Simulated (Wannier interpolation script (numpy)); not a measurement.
# Spin Hall conductivity of MoP

MoP, hexagonal, space group P6̄m2 (No. 187), with a = 3.223 Å and c = 3.191 Å. PBE with spin–orbit coupling in Quantum ESPRESSO, Wannier interpolation from 5 × 5 × 4 to 95 × 95 × 76 k-points, with Fermi occupations at 300 K. Here σ^z_xy means spin along z carried along x by a field along y, in units of (ħ/e) S/cm; papers that use ħ/2e print twice the number. Here x lies along a and z along c.

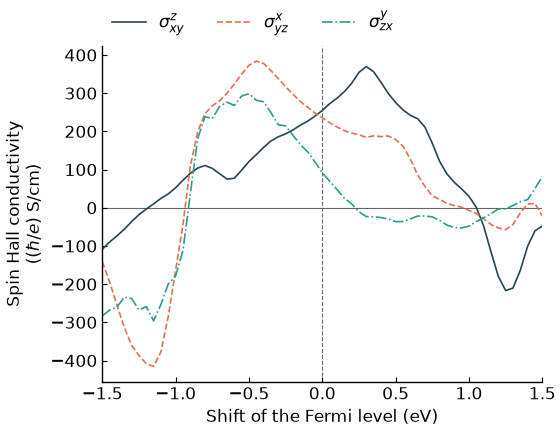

At the Fermi level the component σ^z_xy is 255 (ħ/e) S/cm. Within 0.1 eV to either side it lies between 227 and 287 (ħ/e) S/cm. σ^z_xy changes sign at about −1.20 and +1.05 eV. σ^z_xy lies farthest from zero at +0.30 eV, with 370 (ħ/e) S/cm. Other potentials or Wannier functions can move such values by a tenth or more. Small kinks in the curve can come from the finite mesh. The other components shown are σ^x_yz = 236 and σ^y_zx = 91 (ħ/e) S/cm at the Fermi level, so the response depends on how spin and current lie to the crystal axes. Shifting the Fermi level leaves the bands as they are, which real doping does only roughly. This is the intrinsic part alone; skew scattering and side jump are left out.

Values given without a source come from calculations.

Measured cost of this study's runs, whether or not they are used above (PBE, spin-orbit, MoP, 2 atoms, cutoff 925.2 eV), on shared hosts:

| program | run | k-mesh | hardware | wall time |
| --- | --- | --- | --- | --- |
| Quantum ESPRESSO's pw.x | SCF | 8×8×7 | 4 MPI ranks of Arm Neoverse V2 | 14 s |
| Quantum ESPRESSO's pw.x | states at fixed density | 5×5×4 | 4 MPI ranks of Arm Neoverse V2 | 66 s |
| Wannier interpolation script | sums over meshes up to 95×95×76 | 5×5×4 | 4 threads of Arm Neoverse V2 | 34 s |

Each time is that of one step. Some steps read the files of earlier runs, which need not all be listed here.
